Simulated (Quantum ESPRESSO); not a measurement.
# X-ray absorption near the P L₃ edge of SnP with and without a core hole

SnP (space group Fm3̄m, No. 225), with a = 5.559 Å. The nearest neighbours of the P atom in question are six Sn at 2.78 Å. Quantum ESPRESSO's XSpectra gave the spectrum, with LDA and dipole transitions into the empty bands. The lines are broadened by a Lorentzian of 0.4 eV half width that widens to 1.75 eV at 25 eV.

Both curves are for the same site and scaled to the same mean over the first 20 eV, so a change of the whole doesn't show. Each counts energy from its own Fermi level.

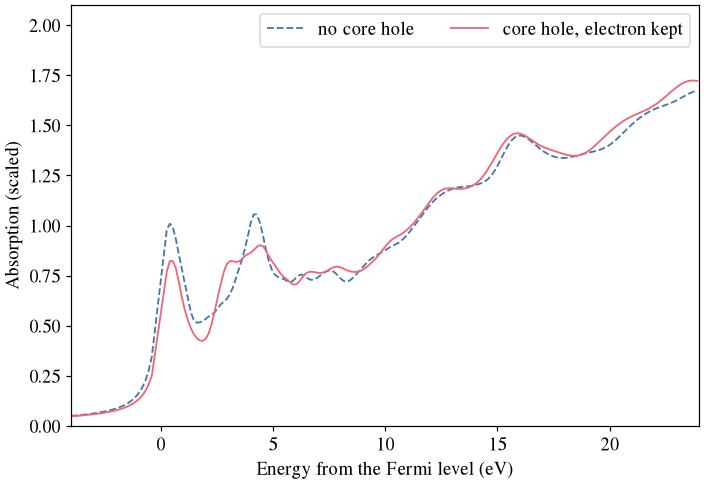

Point by point the curves differ by up to 12 % of the greatest height. In a metal the hole can pull levels below the Fermi level, where they fill and no longer absorb. A strong maximum stays near 15.9 eV. Only the L₃ part is shown: the L₂ edge, which overlaps it in a measured spectrum, isn't added. The cell is small for a core hole: its images are 5.6 Å away. The run says nothing on whether this crystal structure is the stable one.

Values given without a source come from calculations.

What the underlying runs cost (LDA, SnP, cutoff 47 Ry), all on 4 MPI ranks of Intel Xeon Platinum 8259CL at 2.50GHz (Skylake/Cascade Lake), shared host:

| program | run | atoms | k-mesh | core hole | wall time |
| --- | --- | --- | --- | --- | --- |
| Quantum ESPRESSO's pw.x | SCF | 2 | 8×8×8 | – | 9.6 s |
| Quantum ESPRESSO's xspectra.x | absorption spectrum | 2 | 9×9×9 | – | 4.4 min |
| Quantum ESPRESSO's pw.x | SCF | 8 | 5×5×5 | XCH | 51 s |
| Quantum ESPRESSO's xspectra.x | absorption spectrum | 8 | 6×6×6 | XCH | 18 min |

Each time is that of one step. Some steps read the files of earlier runs, which need not all be listed here.

[This study's Quantum ESPRESSO runs used version 7.5.]
